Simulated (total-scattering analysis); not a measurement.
# Rock-salt KCl on heating

512 atoms of rock-salt KCl were heated step by step at zero pressure. The method: classical molecular dynamics, Lennard-Jones and Coulomb ion parameters for SPC/E (Joung and Cheatham, J. Phys. Chem. B 112, 9020 (2008)), full charges. Each point is an average over 5.2 ps; the energy holds the mean potential energy and 3/2 kT of motion. The run at 1100 K is left out, neither a sound crystal nor a full liquid.

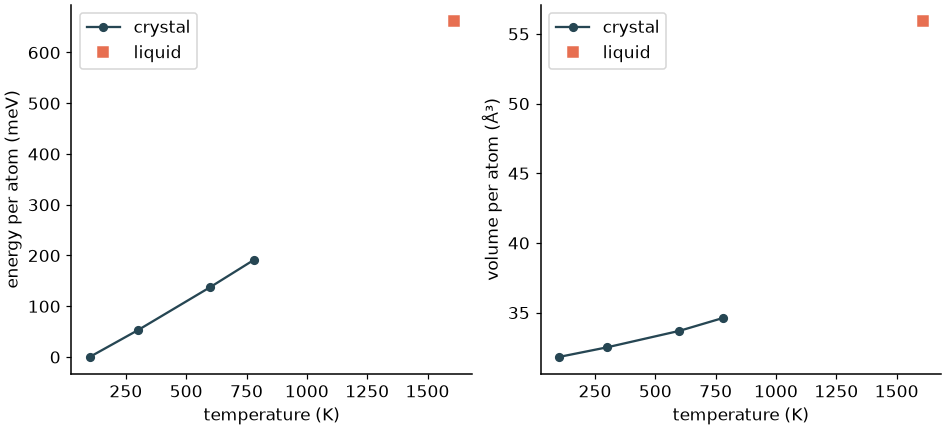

In the crystal the energy rises in a nearly straight line. Up to 600 K its slope is 3.20 k per atom (k is Boltzmann's constant). Classical mechanics gives 3 k for atoms on harmonic springs, half in motion and half in the springs: the rule of Dulong and Petit. The small difference comes from forces that aren't quite harmonic. Quantum effects, which this run leaves out, would lower it at low temperature. The volume per atom grows with it. A straight line up to 600 K means a linear expansion coefficient of 38 × 10⁻⁶ per K (a third of the relative slope of the volume). That is this potential's value, not a measured one. The crystal still holds at 780 K, and the run at 1610 K is liquid. A periodic crystal has no surface where melting could begin and overheats, so these runs only say that the potential's melting point lies below 1610 K.

| T (K) | state | energy from the first point (meV/atom) | volume (Å³/atom) |
| --- | --- | --- | --- |
| 100 | crystal | 0.0 | 31.817 |
| 300 | crystal | 52.9 | 32.510 |
| 600 | crystal | 137.7 | 33.693 |
| 780 | crystal | 191.1 | 34.614 |
| 1610 | liquid | 661.3 | 55.897 |

Values given without a source come from calculations.

Measured cost: 54 s on 1 thread of Arm Neoverse V1, shared host (LAMMPS, dynamics of 29031 steps in all, KCl, 512 atoms).
